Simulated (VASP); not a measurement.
# The band structure of CuI by r²SCAN and TB-mBJ

Marshite (CuI) in the cubic space group F4̄3m, a = 6.011 Å. The same cell and path were run with r²SCAN and TB-mBJ in VASP. Each set has its zero at its own valence-band top.

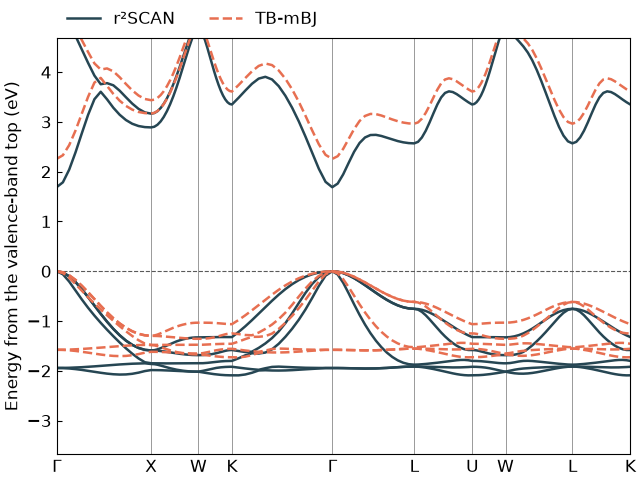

| functional | gap on the path (eV) | smallest vertical gap (eV) | valence top | conduction bottom |
| --- | --- | --- | --- | --- |
| r²SCAN | 1.69 | 1.69 | Γ | Γ |
| TB-mBJ | 2.26 | 2.26 | Γ | Γ |

TB-mBJ gives the widest gap on this path, 2.26 eV, and r²SCAN the narrowest, 1.69 eV: 0.57 eV apart. Both band edges stay at the same points. Spin–orbit coupling is left out; with I in the crystal it would split and shift some of these bands, gaps included.

Values given without a source come from calculations.

What the underlying runs cost (VASP, SCF and bands, CuI, 2 atoms, k-mesh 6×6×6, cutoff 400 eV), all on 2 MPI ranks of AMD EPYC 7R43 (Zen 3), shared host:

| level | wall time |
| --- | --- |
| r2SCAN | 4.8 min |
| TB-mBJ | 1.7 min |
